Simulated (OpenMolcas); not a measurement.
**Run report: Cu²⁺, multiconfigurational calculation**

System: Cu²⁺, among 5 point charges of −1 e at 1.93 Å, square pyramid (C4v), axial distortion 1.16, whose field is part of the energies.
Method: state-averaged SS-CASPT2, IPEA shift 0.25, imaginary shift 0.1 hartree, closed shells 3s 3p correlated, active space 9 electrons in the shell 3d, basis ANO-RCC-VDZP, DKH2 scalar Hamiltonian, spin-orbit coupling by RASSI with atomic mean-field integrals (OpenMolcas).

### Input
```
&GATEWAY
Coord
1

Cu 0.0 0.0 0.0
Basis=ANO-RCC-VDZP
Group=NoSym
NoMove
AngMom=0.0 0.0 0.0
AMFI
XField
5 Angstrom 0
1.930000 0.000000 0.000000 -1.000000
0.000000 1.930000 0.000000 -1.000000
-1.930000 0.000000 0.000000 -1.000000
0.000000 -1.930000 0.000000 -1.000000
0.000000 0.000000 2.238800 -1.000000
&SEWARD
&RASSCF
FileOrb=start.orb
Symmetry=1
Spin=2
nActEl=9 0 0
Inactive=9
Ras2=5
CIRoot=5 5 1
SDav=5
CIMx=300
Iter=120 100
PrWF=0.3
OrbListing=Nothing
MaxOrb=0
>>> COPY $Project.JobIph JOB001
&RASSI
NrOfJobIphs=1 5
1 2 3 4 5
IphNames
JOB001
EJob
SpinOrbit
DIPRint=1.0
SOCoupling=1000.0
Subsets=2
Property=9
'ANGMOM' 1 'ANGMOM' 2 'ANGMOM' 3 'MLTPL  1' 1 'MLTPL  1' 2 'MLTPL  1' 3
'AMFI' 1 'AMFI' 2 'AMFI' 3
SOProperty=3
'ANGMOM' 1 'ANGMOM' 2 'ANGMOM' 3
>>> COPY JOB001 $Project.JobIph
&CASPT2
Multistate=5 1 2 3 4 5
NoMult
Frozen=5
IPEA=0.25
Imaginary=0.1
MaxIter=60
WThr=0.0 0.3 0.05
PrWF=0.5
NoMix
```

The file start.orb holds starting orbitals from an earlier step. A driver script formed the levels outside the program, from RASSI's spin-orbit matrix and the CASPT2 energies (for multi-state variants, the effective Hamiltonian), averaged over the components of each term or state. The log and the time are those of the CASPT2 step.

Hardware: 1 CPU thread, shared host.

Command:
```bash
OMP_NUM_THREADS=1 MOLCAS_MEM=1689 MOLCAS_PROJECT=a pymolcas a.inp > a.log  # once for each step of the input, in one work folder
```

### The program's output (extracts)
```
--- CASPT2 ---
Orbital specifications:
      -----------------------

      Symmetry species                           1
                                                 a
      Frozen orbitals                            5
      Inactive orbitals                          4
      Active orbitals                            5
      Secondary orbitals                        20
      Deleted orbitals                           0
      Number of basis functions                 34
Type of calculation                        SS-CASPT2
      Fock operator                              state-specific
      IPEA shift                                 0.25
      Real shift                                 0.00
      Imaginary shift                            0.10
      The input orbitals will be transformed to quasi-canonical
Reference energy:       -1654.8962680009
      E2 (Non-variational):      -0.5281153093
      Shift correction:          -0.0001242322
      E2 (Variational):          -0.5282395415
      Total energy:           -1655.4245075424
      Residual norm:              0.0000008768
      Reference weight:           0.93128
      Contributions to the CASPT2 correlation energy
      Active & Virtual Only:         -0.3035883746
      One Inactive Excited:          -0.1751014754
      Two Inactive Excited:          -0.0494254593
Reference energy:       -1654.8869955588
      E2 (Non-variational):      -0.5265195600
      Shift correction:          -0.0001234136
      E2 (Variational):          -0.5266429736
      Total energy:           -1655.4136385324
      Residual norm:              0.0000000758
      Reference weight:           0.93160
      Contributions to the CASPT2 correlation energy
      Active & Virtual Only:         -0.3024293171
      One Inactive Excited:          -0.1746962810
      Two Inactive Excited:          -0.0493939620
::    CASPT2 Root  1     Total energy:  -1655.42450754
::    CASPT2 Root  2     Total energy:  -1655.41363853
::    CASPT2 Root  3     Total energy:  -1655.39912392
::    CASPT2 Root  4     Total energy:  -1655.39912392
::    CASPT2 Root  5     Total energy:  -1655.39697732
```

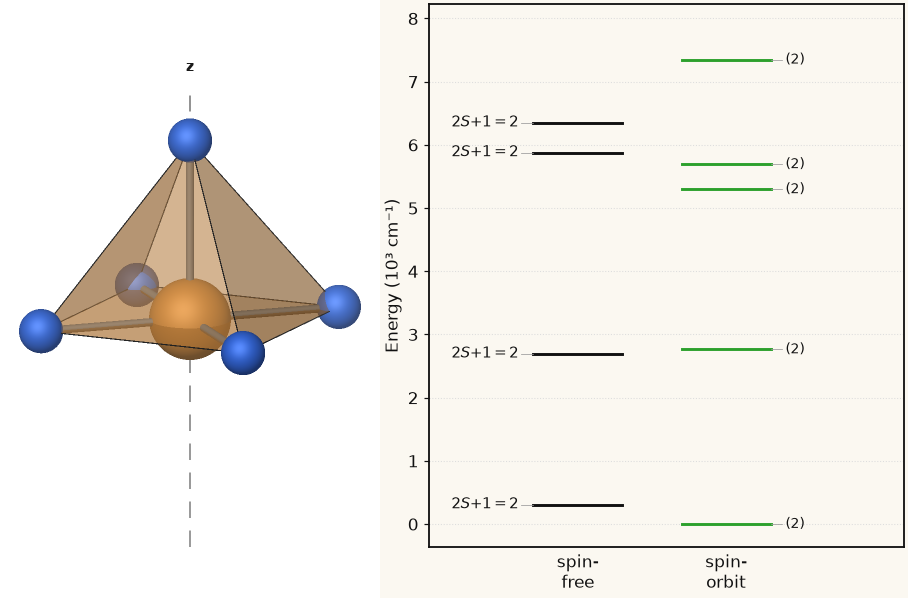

Cu²⁺ (3d⁹) among 5 point charges of −1 e at 1.93 Å, arranged as: square pyramid (C4v), axial distortion 1.16, with its levels. Labels give the representation in O, Td, D4 or D3 as the site allows (double group for half-integer spin) where it could be assigned and, in brackets, the degeneracy; spin-free states, where drawn, share the zero of the spin-orbit levels. The ground level is a Kramers doublet, 100 % from states of spin multiplicity 2. Its principal g values are 1.92, 1.92 and 4.17, easy-axis. The next level lies at 2,760 cm⁻¹.

### Results in brief

```tsv
quantity	value
outcome	converged
energy of the lowest spin-free term	−1655.42451 hartree
energy of the lowest spin-orbit level	−1655.42590 hartree
CASPT2 correlation energy	−0.5282 hartree
largest spread among components of a term	0.0 cm⁻¹
lowest reference weight	0.931
wall time	0.62 s
```

### Notes

Caveats: point charges lack covalency, field too small at true ligand charges.
